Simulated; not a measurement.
# Relaxation around Br on the P site in BP

Br on the P site in BP, a crystal with space group F4̄3m: charge state +2, in a supercell of 54 atoms. The atoms were relaxed with r²SCAN.

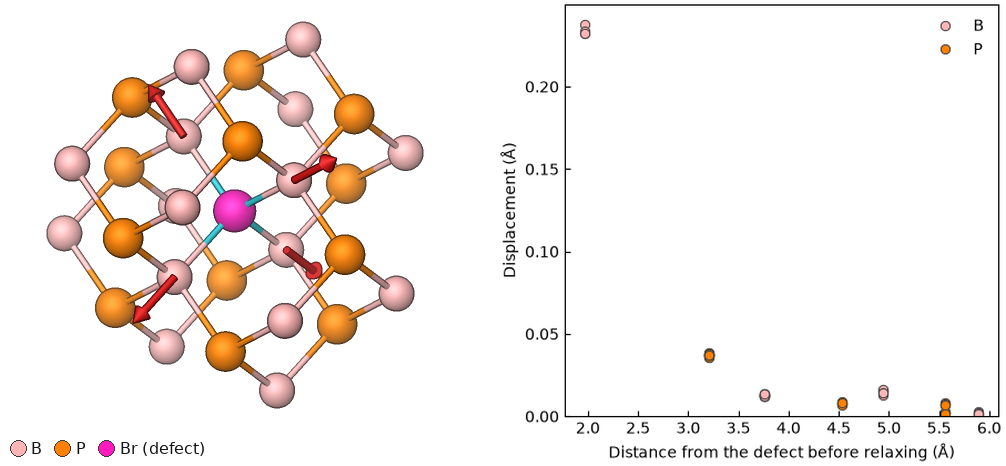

Left: the surroundings of the defect before relaxing, with arrows 6 times as long as the displacements. Right: how far each other atom moves.

The nearest neighbours of the Br atom are four B. Their distance from it grows from 1.96 to 2.20 Å on average. The largest displacement of another atom is 0.24 Å; beyond 4.8 Å, half the shortest distance between a defect and its periodic image, no atom moves by more than 0.02 Å.

The run (relaxation of atoms, r2SCAN, B27P26Br, 54 atoms, charge +2, k-mesh 2×2×2, cutoff 500 eV) took 2.4 min on 4 threads of Arm Neoverse V1, shared host.
